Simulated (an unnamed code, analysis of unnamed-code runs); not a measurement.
**Li2Si2O5 (Ccc2): V_O (site 2), q = +1**

Wanted: the geometry of V_O (site 2) at charge +1 in Li2Si2O5 (Ccc2), and the states that it brings. We take a cell of 216 host atoms with 1 O taken out.

Program: the unnamed code. Level of theory: plane-wave PAW DFT, PBEsol; relaxation and single points of a defect supercell at fixed charge in a uniform background. Results are calculated unless marked as measured.

## Step 1: Set-up

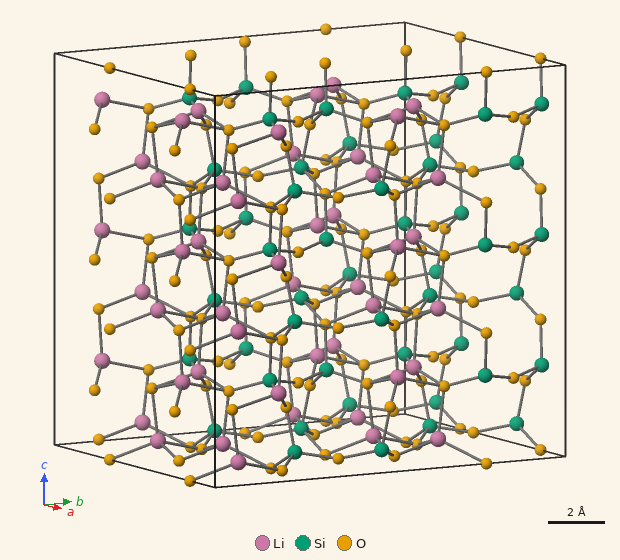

The cell as given, from a free direction (lithium pink, silicon teal, oxygen orange). Bonds to atoms that aren't drawn are left out. Some periodic images of atoms are drawn too.

The cell holds 215 atoms: 48 Li, 48 Si and 119 O. Its edges and angles: a = 11.652 Å, b = 14.671 Å, c = 14.369 Å, α = 90.0°, β = 90.0°, γ = 90.0°. It derives from Li2Si2O5 (space group Ccc2). Nearest the centre at fractional (0.453, 0.363, 0.643): Si52 at 1.66 Å, Si190 at 1.66 Å, Li75 at 2.04 Å, O174 at 2.64 Å, O210 at 2.64 Å, O204 at 2.65 Å, O60 at 2.67 Å, O58 at 2.67 Å. The cell carries charge +1.

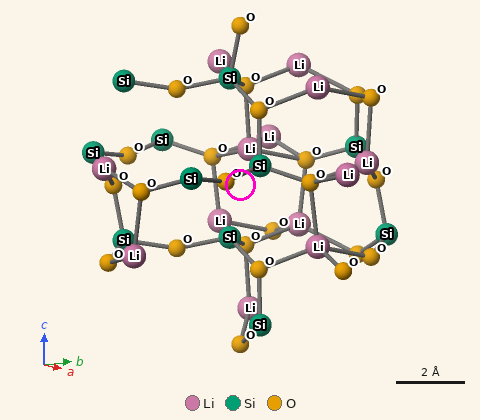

The atoms within 5 Å of the centre. A ring marks the centre wherever it is empty.

The host's dielectric constants go in as inputs: (2.52, 2.54, 2.57) for the electrons alone, (5.05, 4.97, 5.61) with the ions, from a response run on this crystal (DFPT, PBEsol) at that run's own cell.

The cell's shortest repeat is 11.7 Å.

The run is spin-polarised, with the moment locked to 1 μB.

## Step 2: Relaxing the atoms, PBEsol

Each atom starts 0.08 Å or so off its site in a random direction. Forces are taken at the zone centre alone. The cell holds 1 electron fewer than the neutral one, with a uniform background that keeps it neutral on the whole. The electron count is odd, so at least one spin is unpaired; this run locks the moment at 1 μB.

File qp1_M1.relax_smeared/input.yaml:

```yaml
crystal:
  lattice:
    - [-5.82605845, 0.0, 0.0]
    - [0.0, 14.67097031, 0.0]
    - [0.0, 0.0, -4.78970753]
  atoms:
    - { symbol: Li, position: [0.1520884, 0.05748751, 0.5963174] }
    - { symbol: Li, position: [0.6520884, 0.55748751, 0.5963174] }
    - { symbol: Li, position: [0.1520884, 0.94251249, 0.0963174] }
    - { symbol: Li, position: [0.6520884, 0.44251249, 0.0963174] }
    - { symbol: Li, position: [0.3479116, 0.55748751, 0.0963174] }
    - { symbol: Li, position: [0.8479116, 0.05748751, 0.0963174] }
    - { symbol: Li, position: [0.3479116, 0.44251249, 0.5963174] }
    - { symbol: Li, position: [0.8479116, 0.94251249, 0.5963174] }
    - { symbol: Si, position: [0.34408784, 0.14774883, 0.09358496] }
    - { symbol: Si, position: [0.84408784, 0.64774883, 0.09358496] }
    - { symbol: Si, position: [0.15591216, 0.35225117, 0.09358496] }
    - { symbol: Si, position: [0.65591216, 0.85225117, 0.09358496] }
    - { symbol: Si, position: [0.15591216, 0.64774883, 0.59358496] }
    - { symbol: Si, position: [0.65591216, 0.14774883, 0.59358496] }
    - { symbol: Si, position: [0.34408784, 0.85225117, 0.59358496] }
    - { symbol: Si, position: [0.84408784, 0.35225117, 0.59358496] }
    - { symbol: O, position: [0.33174718, 0.57100984, 0.49888785] }
    - { symbol: O, position: [0.83174718, 0.07100984, 0.49888785] }
    - { symbol: O, position: [0.33174718, 0.42899016, 0.99888785] }
    - { symbol: O, position: [0.83174718, 0.92899016, 0.99888785] }
    - { symbol: O, position: [0.25, 0.75, 0.53445223] }
    - { symbol: O, position: [0.75, 0.25, 0.53445223] }
    - { symbol: O, position: [0.16825282, 0.92899016, 0.49888785] }
    - { symbol: O, position: [0.66825282, 0.42899016, 0.49888785] }
    - { symbol: O, position: [0.25, 0.25, 0.03445223] }
    - { symbol: O, position: [0.75, 0.75, 0.03445223] }
    - { symbol: O, position: [0.40512966, 0.8628393, 0.93031634] }
    - { symbol: O, position: [0.90512966, 0.3628393, 0.93031634] }
    - { symbol: O, position: [0.40512966, 0.1371607, 0.43031634] }
    - { symbol: O, position: [0.90512966, 0.6371607, 0.43031634] }
    - { symbol: O, position: [0.09487034, 0.3628393, 0.43031634] }
    - { symbol: O, position: [0.59487034, 0.8628393, 0.43031634] }
    - { symbol: O, position: [0.09487034, 0.6371607, 0.93031634] }
    - { symbol: O, position: [0.59487034, 0.1371607, 0.93031634] }
    - { symbol: O, position: [0.16825282, 0.07100984, 0.99888785] }
    - { symbol: O, position: [0.66825282, 0.57100984, 0.99888785] }
  supercell: [2, 1, 3]
  defects: [{ vacancy: 63 }]
total_charge: 1
basis:
  ecutwfc: 420
  xc_grid: 2
hamiltonian:
  xc: pbesol
kpoints:
  mp_grid: { grid: [1, 1, 1] }
magnetization:
  spin_polarized: true
  initial_magnetization: 1
  spin_locking: { lock_magnetization: hard }
scf:
  occupations: { method: fermi_dirac, width: 0.01 }
  max_iter: 100
output:
  forces: true
  charged_corrections: { epsilon: [2.52, 2.54, 2.57], static_epsilon: [5.05, 4.97, 5.61] }
relax:
  f_tol: 0.01
  max_steps: 80
  random_displacement: { amplitude: 0.08, seed: 7 }
checkpoint:
  write: "../qp1_M1.relax_smeared.run"
  compress: false
  write_wavefunctions: true
  write_every: 100000
```

Command:

```console
$ dft run input.yaml --threads 4 --pin off --max-ram 15073MiB --backend cpu --events-out ev --progress --plain --runs-dir out
```

Numbers of over 12 decimals in the logs are rounded to 6 here.

The log of the run:

```text
[... repeated set-up lines and file paths are left out, and long positions are rounded to six places ...]
Engine: dft, aarch64-unknown-linux-gnu
Pseudopotentials: kind: paw
Pseudopotential: Li, paw, valence charge 3, recommended cutoff 420 eV (normal), Li.paw
Pseudopotential: Si, paw, valence charge 4, recommended cutoff 420 eV (normal), Si.paw
Pseudopotential: O, paw, valence charge 6, recommended cutoff 420 eV (normal), O.paw
Functional definition: PBEsol
  exchange = pbesol_x
  correlation = pbesol_c
Crystal: 215 atoms, lattice volume = 2456.371 Å³
Basis set: ecut = 420 eV, 47987 PW (Γ), exchange–correlation on 160×200×200 points (8 copies of the dense FFT grid, shifted against one another)
Bands: 740, of which v1, the nominal top of the filled ones, is band 525 counted from 1 (524 counted from 0)
Symmetry: 1 space group operations
k-points: 1
Non-local potential: Li, projectors of the file, l = 0: 3, l = 1: 2, l = 2: 1
Non-local potential: Si, projectors of the file, l = 0: 2, l = 1: 2, l = 2: 2
Non-local potential: O, projectors of the file, l = 0: 2, l = 1: 2, l = 2: 1
PAW form: soft (Blöchl's): semilocal exchange-correlation on the pseudo side does not see the compensation charge
PAW frozen core: Si, regenerated for the run's functional, and the local potential with it (the file was generated under x = pbe(κ = 0.804, μ = 0.219515), c = pbe(β = 0.066725))
PAW frozen core: O, regenerated for the run's functional, and the local potential with it (the file was generated under x = pbe(κ = 0.804, μ = 0.219515), c = pbe(β = 0.066725))
PAW one-centre angular grid: Li, 110 points (default); XC on 64 Gauss nodes
PAW one-centre angular grid: Si, 110 points (default); XC on 64 Gauss nodes
PAW one-centre angular grid: O, 110 points (default); XC on 64 Gauss nodes
Initial density: superposition of atomic densities (chi_scale 0.1, normalization cell, long waves kept (reshape's long-wave potential 0.46 eV rms))
Starting moments: Σ|m| = 1 μB on 215 of 215 sites
Initial wavefunctions: pseudopotential atomic-orbital guess
Functional: x = pbesol(κ = 0.804, μ = 0.123457), c = pbesol(β = 0.046)
SCF iter   1: F=—  HF=-106697.852633 eV  |F-HF|=—  |Δ(HF+E_count)|=         —  Δρ=5.51e-2 (↑5.47e-2 ↓5.51e-2)  dr2=3.92e2  dr2_m=1.12e-1  M=1.000 μB ∫|m|=1.045 μB  β_m=0.30  ethr=3.10e-3  ⟨swp⟩=6.0  Hψ=6536  notcnv=0  defer=164
preconditioner: auto → Resta (q_TF=auto, 2.368 Å⁻¹)  ε∞=2.8  [insulator: Δε(μ)=1.418 eV  Ē_g=17.049 eV  σ=0.010 eV  W_gap=1.00  n_scr=548 (ndim 8)  ℏωp=23.1 eV  f_vac=0.004  D(μ)=0.00/eV (n_scr^D=0)  ε∞_Penn≈2.8]
spin=Collinear: Resta preconditioning applied to the charge; magnetization (m = ρ↑ − ρ↓) channel mixes plain (no charge-response kernel on spin).
SCF iter   2: F=—  HF=-106608.761064 eV  |F-HF|=—  |Δ(HF+E_count)|=    8.91e1  Δρ=2.67e-2 (↑2.64e-2 ↓2.67e-2)  dr2=1.17e2  dr2_m=5.93e-2  M=1.000 μB ∫|m|=1.036 μB  β_m=0.44  ethr=3.10e-3  ⟨swp⟩=3.0  Hψ=2667  notcnv=0  defer=422
SCF iter   3: F=—  HF=-106576.060976 eV  |F-HF|=—  |Δ(HF+E_count)|=    3.27e1  Δρ=1.45e-2 (↑1.18e-2 ↓1.45e-2)  dr2=1.94e1  dr2_m=3.64e-1  M=1.000 μB ∫|m|=1.361 μB  β_m=0.63  ethr=3.10e-3  ⟨swp⟩=3.5  Hψ=2233  notcnv=0  defer=422
SCF iter   4: F=—  HF=-106574.934574 eV  |F-HF|=—  |Δ(HF+E_count)|=    1.13e0  Δρ=1.20e-2 (↑6.53e-3 ↓1.20e-2)  dr2=1.15e1  dr2_m=3.10e-1  M=1.000 μB ∫|m|=1.205 μB  β_m=0.53  ethr=1.85e-3  ⟨swp⟩=4.0  Hψ=2615  notcnv=0  defer=420
SCF iter   5: F=—  HF=-106572.689228 eV  |F-HF|=—  |Δ(HF+E_count)|=    2.25e0  Δρ=6.06e-3 (↑1.75e-3 ↓6.06e-3)  dr2=3.10e0  dr2_m=1.93e-1  M=1.000 μB ∫|m|=1.192 μB  β_m=0.68  ethr=1.09e-3  ⟨swp⟩=3.5  Hψ=2195  notcnv=0  defer=420
SCF iter   6: F=—  HF=-106572.278903 eV  |F-HF|=—  |Δ(HF+E_count)|=   4.10e-1  Δρ=3.99e-3 (↑9.49e-4 ↓3.99e-3)  dr2=1.22e0  dr2_m=7.67e-2  M=1.000 μB ∫|m|=1.143 μB  β_m=0.84  ethr=2.96e-4  ⟨swp⟩=3.0  Hψ=1720  notcnv=0  defer=423
SCF iter   7: F=—  HF=-106572.301318 eV  |F-HF|=—  |Δ(HF+E_count)|=   2.24e-2  Δρ=8.43e-3 (↑6.08e-4 ↓8.43e-3)  dr2=4.91e0  dr2_m=3.79e-1  M=1.000 μB ∫|m|=1.157 μB  β_m=0.68  ethr=1.16e-4  ⟨swp⟩=5.0  Hψ=2170  notcnv=0  defer=423  recentre
SCF iter   8: F=—  HF=-106572.161078 eV  |F-HF|=—  |Δ(HF+E_count)|=   1.40e-1  Δρ=2.46e-3 (↑4.06e-4 ↓2.46e-3)  dr2=4.14e-1  dr2_m=3.29e-2  M=1.000 μB ∫|m|=1.099 μB  β_m=0.59  ethr=1.16e-4  ⟨swp⟩=4.5  Hψ=1778  notcnv=0  defer=422
SCF iter   9: F=—  HF=-106572.146654 eV  |F-HF|=—  |Δ(HF+E_count)|=   1.44e-2  Δρ=2.18e-3 (↑1.62e-4 ↓2.18e-3)  dr2=3.34e-1  dr2_m=2.68e-2  M=1.000 μB ∫|m|=1.092 μB  β_m=0.60  ethr=3.95e-5  ⟨swp⟩=2.0  Hψ=1388  notcnv=0  defer=422
SCF iter  10: F=—  HF=-106572.124638 eV  |F-HF|=—  |Δ(HF+E_count)|=   2.20e-2  Δρ=1.82e-3 (↑7.16e-5 ↓1.82e-3)  dr2=2.07e-1  dr2_m=1.87e-2  M=1.000 μB ∫|m|=1.085 μB  β_m=0.80  ethr=3.19e-5  ⟨swp⟩=3.0  Hψ=1077  notcnv=0  defer=422
SCF iter  11: F=—  HF=-106572.118042 eV  |F-HF|=—  |Δ(HF+E_count)|=   6.60e-3  Δρ=1.68e-3 (↑1.24e-4 ↓1.68e-3)  dr2=1.95e-1  dr2_m=1.59e-2  M=1.000 μB ∫|m|=1.080 μB  β_m=0.90  ethr=1.97e-5  ⟨swp⟩=1.5  Hψ=1059  notcnv=0  defer=422
SCF iter  12: F=—  HF=-106572.126415 eV  |F-HF|=—  |Δ(HF+E_count)|=   8.37e-3  Δρ=5.38e-3 (↑1.16e-4 ↓5.38e-3)  dr2=2.10e0  dr2_m=1.63e-1  M=1.000 μB ∫|m|=1.083 μB  β_m=0.63  ethr=1.86e-5  ⟨swp⟩=3.0  Hψ=1081  notcnv=0  defer=422  recentre
SCF iter  13: F=—  HF=-106572.113899 eV  |F-HF|=—  |Δ(HF+E_count)|=   1.25e-2  Δρ=2.57e-3 (↑5.99e-5 ↓2.57e-3)  dr2=4.95e-1  dr2_m=3.70e-2  M=1.000 μB ∫|m|=1.061 μB  β_m=0.82  ethr=1.86e-5  ⟨swp⟩=1.0  Hψ=1702  notcnv=0  defer=422
SCF iter  14: F=—  HF=-106572.112414 eV  |F-HF|=—  |Δ(HF+E_count)|=   1.48e-3  Δρ=1.10e-3 (↑1.16e-4 ↓1.10e-3)  dr2=9.32e-2  dr2_m=7.13e-3  M=1.000 μB ∫|m|=1.067 μB  β_m=0.57  ethr=1.86e-5  ⟨swp⟩=3.0  Hψ=1068  notcnv=0  defer=422
SCF iter  15: F=—  HF=-106572.110885 eV  |F-HF|=—  |Δ(HF+E_count)|=   1.53e-3  Δρ=7.78e-4 (↑3.54e-5 ↓7.78e-4)  dr2=4.42e-2  dr2_m=3.45e-3  M=1.000 μB ∫|m|=1.063 μB  β_m=0.49  ethr=8.89e-6  ⟨swp⟩=1.0  Hψ=1058  notcnv=0  defer=422
SCF iter  16: F=—  HF=-106572.110161 eV  |F-HF|=—  |Δ(HF+E_count)|=   7.24e-4  Δρ=3.52e-4 (↑1.38e-5 ↓3.52e-4)  dr2=7.49e-3  dr2_m=6.84e-4  M=1.000 μB ∫|m|=1.058 μB  β_m=0.50  ethr=4.21e-6  ⟨swp⟩=1.0  Hψ=1058  notcnv=0  defer=422
SCF iter  17: F=—  HF=-106572.110046 eV  |F-HF|=—  |Δ(HF+E_count)|=   1.15e-4  Δρ=6.92e-5 (↑9.30e-6 ↓6.92e-5)  dr2=1.78e-4  dr2_m=2.55e-5  M=1.000 μB ∫|m|=1.058 μB  β_m=0.50  ethr=7.14e-7  ⟨swp⟩=1.0  Hψ=1058  notcnv=0  defer=422
[...]
[... the SCF cycles and remarks between the steps are left out from here to the last step ...]
relax step   2: F+E_penalty+E_count = -106581.56425929 eV  Δ(F+E_penalty+E_count) = -9.457e0 eV  max|allowed force component| = 4.151e0 eV/Å  Δτ_max = 0.0947 Å  (13 SCF iters, dr2 threshold 1.00e-4 eV, accepted)
relax step   3: F+E_penalty+E_count = -106587.57813050 eV  Δ(F+E_penalty+E_count) = -6.014e0 eV  max|allowed force component| = 8.537e-1 eV/Å  Δτ_max = 0.2000 Å  (7 SCF iters, dr2 threshold 1.00e-4 eV, accepted)
relax step   4: F+E_penalty+E_count = -106587.90559360 eV  Δ(F+E_penalty+E_count) = -3.275e-1 eV  max|allowed force component| = 2.161e-1 eV/Å  Δτ_max = 0.0649 Å  (6 SCF iters, dr2 threshold 4.55e-5 eV, accepted)
relax step   5: F+E_penalty+E_count = -106587.76180332 eV  Δ(F+E_penalty+E_count) = +1.438e-1 eV  max|allowed force component| = 3.071e-1 eV/Å  Δτ_max = 0.1377 Å  (8 SCF iters, dr2 threshold 2.92e-6 eV, rejected (line search))
relax step   6: F+E_penalty+E_count = -106587.93793022 eV  Δ(F+E_penalty+E_count) = -3.234e-2 eV  max|allowed force component| = 5.001e-2 eV/Å  Δτ_max = 0.0321 Å  (9 SCF iters, accepted)
relax step   7: F+E_penalty+E_count = -106587.94073016 eV  Δ(F+E_penalty+E_count) = -2.800e-3 eV  max|allowed force component| = 2.676e-2 eV/Å  Δτ_max = 0.0073 Å  (6 SCF iters, dr2 threshold 1.56e-7 eV, accepted)
relax step   8: F+E_penalty+E_count = -106587.94162030 eV  Δ(F+E_penalty+E_count) = -8.901e-4 eV  max|allowed force component| = 1.856e-2 eV/Å  Δτ_max = 0.0048 Å  (6 SCF iters, accepted)
relax step   9: F+E_penalty+E_count = -106587.94227653 eV  Δ(F+E_penalty+E_count) = -6.562e-4 eV  max|allowed force component| = 1.641e-2 eV/Å  Δτ_max = 0.0084 Å  (7 SCF iters, accepted)
relax step  10: F+E_penalty+E_count = -106587.94254932 eV  Δ(F+E_penalty+E_count) = -2.728e-4 eV  max|allowed force component| = 1.381e-2 eV/Å  Δτ_max = 0.0057 Å  (6 SCF iters, dr2 threshold 1.30e-7 eV, accepted)
relax step  11: F+E_penalty+E_count = -106587.94273520 eV  Δ(F+E_penalty+E_count) = -1.859e-4 eV  max|allowed force component| = 8.813e-3 eV/Å  Δτ_max = 0.0066 Å  (6 SCF iters, dr2 threshold 1.35e-7 eV, accepted)
iter 1 solved again at ethr=6.38e-12 eV; its pass at ethr=3.10e-3 eV (dr2=6.69e-8 eV) is discarded
SCF iter   1: F=—  HF=-106587.942735 eV  |F-HF|=—  |Δ(HF+E_count)|=         —  Δρ=1.10e-6 (↑1.10e-6 ↓1.09e-6)  dr2=6.67e-8  dr2_m=2.95e-10  M=1.000 μB ∫|m|=1.046 μB  β_m=0.30  ethr=6.38e-12  ⟨swp⟩=1.0  Hψ=4104  notcnv=0  defer=423
SCF iter   2: F=-106587.942735 eV  HF=-106587.942735 eV  |F-HF|=4.89e-9  |Δ(HF+E_count)|=   1.06e-9  Δρ=7.07e-7 (↑7.07e-7 ↓7.00e-7)  dr2=3.07e-8  dr2_m=1.42e-10  M=1.000 μB ∫|m|=1.046 μB  ethr=6.36e-12  ⟨swp⟩=3.0  Hψ=2539  notcnv=0
SCF 12 converged in 2 iterations: F = -106587.942735 eV  dr2 = 3.07e-8
relax step  12: F+E_penalty+E_count = -106587.94273521 eV  Δ(F+E_penalty+E_count) = -1.177e-8 eV  max|allowed force component| = 8.809e-3 eV/Å  Δτ_max = 0.0000 Å  (2 SCF iters, accepted)
NSCF: frozen V_eff on 1 k-points
the band table was solved once a step of the walk had ended and its energy, with any forces and stress, was formed, with the checks that follow a solve (6097 applications of the Hamiltonian). They found nothing against the state; [...]
SCF converged after 2 iterations
Magnetization: 1.0000 μB (525.0000 up, 524.0000 down)
Absolute magnetization: 1.0496 μB (∫|ρ↑−ρ↓|, with the PAW one-centre terms)
Spin contamination: 0.0017 ħ² per cell (⟨S²⟩ above its minimum at these occupations)
Per-site moments (μB) at R_I (Å): [(9.358010695141114e-6, 0.798475), (9.104590825108201e-6, 0.795650), (1.4736807305411776e-7, 0.797781), [... 212 left out ...]
Free energy (F): -106587.942735 eV
Harris-Foulkes:  -106587.942735 eV  (|F-HF|=4.89e-9)
Internal energy: -106587.942735 eV  (E = F + TS)
E sigma→0 (E₀):  -106587.942735 eV
Fermi energy:    3.427804 (↑ 5.318409, ↓ 3.288592) eV
--- Per-component energies (eV) ---
  E_band       = -7481.515043
  E_kinetic    = 24368.563410
  E_local      = -62248.931248  (includes V_loc(G=0)·N_el)
  E_nonlocal   = 5339.527264
  E_hartree    = 22139.725766
  E_xc         = -11911.482590
  E_vxc        = -14175.663911  (∫ρ·V_xc dr)
  E_paw        = -43119.131134  (= ΣΔE_a)
  E_vpaw       = -5044.765042  (= ΣTr[D̂ρ^β])
  E_aug_tail   = 0.303893  (compensation charges beyond the density's cutoff)
  E_ewald      = -41162.232268
  E_core_change = 5.714173  (= ΣΔE_core)
  E_smearing   = -0.000000  (= −TS)
  E_closure    = -0.000000  (closes the sum)
  E_deformation_potential = 12.918975  (in the stress; not in F)
  Σ components = -106587.942735   (vs F -106587.942735, Δ=0.00e0)
--- Forces (eV/Å), atoms counted from 1 ---
  atom   1  Li    -0.00051333     0.00068185     0.00072076
  atom   2  Li    -0.00077003    -0.00063973     0.00055723
  [... 49 atoms left out ...]
  atom  52  Si     0.00187169     0.00160924    -0.00701339
  [... 5 atoms left out ...]
  atom  58  O     -0.00274716    -0.00037721     0.00878946
  [... 1 atom left out ...]
  atom  60  O     -0.00346272    -0.00425575     0.00072049
  [... 14 atoms left out ...]
  atom  75  Li     0.00308365    -0.00089976     0.00142769
  [... 11 atoms left out ...]
  atom  87  Si     0.00035044     0.00148367     0.00209451
  [... 74 atoms left out ...]
  atom 162  O      0.00192429     0.00090337    -0.00006067
  [... 11 atoms left out ...]
  atom 174  O      0.00222483     0.00045344    -0.00063854
  [... 15 atoms left out ...]
  atom 190  Si    -0.00118185     0.00097159     0.00386119
  [... 13 atoms left out ...]
  atom 204  O     -0.00158815    -0.00033037    -0.00194911
  [... 5 atoms left out ...]
  atom 210  O      0.00084585    -0.00392394    -0.00244331
  [... 5 atoms left out ...]
  max |Σ_I F_I| component: 5.59e-5 eV/Å
--- Charged-cell corrections in eV (Makov–Payne, q = +1.000 e, ε = [5.050, 4.970, 5.610]) ---
  F (periodic)     = -106587.942735  (uncorrected; the corrections below are reported, never added to it)
  E_corr1          = +0.286649  (monopole, q²α_M/2ε̄L, of the cell on which ε is isotropic)
  F Makov-Payne    = -106587.656086  (F + E_corr1; no measured alignment; for a localised charge, not one spread in a band: unchecked)
  no potential alignment in this run, which stands beside a crystal: run the host's input off dft write-host-input, and read the two finished runs by dft place-levels (neither reads a slab, a wire or a sheet, whose cell leaves a vacuum)
--- Band table (eV) ---
  k-point 0 ↑: bands = ["-39.1980", "-39.0290", "-38.9818", "-38.9353", [... 732 left out ...] "14.7671", "14.7805", "14.7932", "14.8173"]
  k-point 0 ↓: bands = ["-39.1969", "-39.0276", "-38.9791", "-38.9349", [... 732 left out ...] "14.7707", "14.7843", "14.7969", "14.8266"]
--- Relaxed structure (12 steps of the walk, 11 accepted, 0 SCFs on fresh bases) ---
  F+E_penalty+E_count = -106587.94273521 eV   max|allowed force component| = 8.809e-3 eV/Å
  atoms:
    - { symbol: Li, position: [0.076306, 0.057389, 0.199829] }
    - { symbol: Li, position: [0.325870, 0.558357, 0.198742] }
    [... 49 atoms left out ...]
    - { symbol: Si, position: [0.434515, 0.349168, 0.533464] }
    [... 5 atoms left out ...]
    - { symbol: O, position: [0.384864, 0.248118, 0.524805] }
    [... 1 atom left out ...]
    - { symbol: O, position: [0.345612, 0.429426, 0.521204] }
    [... 14 atoms left out ...]
    - { symbol: Li, position: [0.313414, 0.450349, 0.698877] }
    [... 11 atoms left out ...]
    - { symbol: Si, position: [0.416754, 0.351852, 0.862080] }
    [... 74 atoms left out ...]
    - { symbol: O, position: [0.660373, 0.430578, 0.658987] }
    [... 11 atoms left out ...]
    - { symbol: O, position: [0.554015, 0.361073, 0.475143] }
    [... 15 atoms left out ...]
    - { symbol: Si, position: [0.583358, 0.349570, 0.694539] }
    [... 13 atoms left out ...]
    - { symbol: O, position: [0.622578, 0.247366, 0.673764] }
    [... 5 atoms left out ...]
    - { symbol: O, position: [0.539341, 0.363645, 0.801215] }
    [... 5 atoms left out ...]
```

The job ended after 19 min (4 threads of Arm Neoverse V2, shared host; peak memory 9.1 GiB; 75 min of CPU time).

(Part 1 of 2 ends here.)

[Logs are printed without paths, hosts, clocks, repeated set-up lines and the standing remarks that a program may print on its own settings, such as how far it seeks lower states.]

[Hosts, paths, dates, database ids (printed as entryN), source tags and the programs' standing remarks are cut or masked in the printed files.]

[A defect's name tells the site on which it was built; relaxed atoms can leave that site.]

[For some hosts the program warned that the k-mesh of the response run may be too coarse for force constants and the static dielectric constant; such warnings are not shown here.]
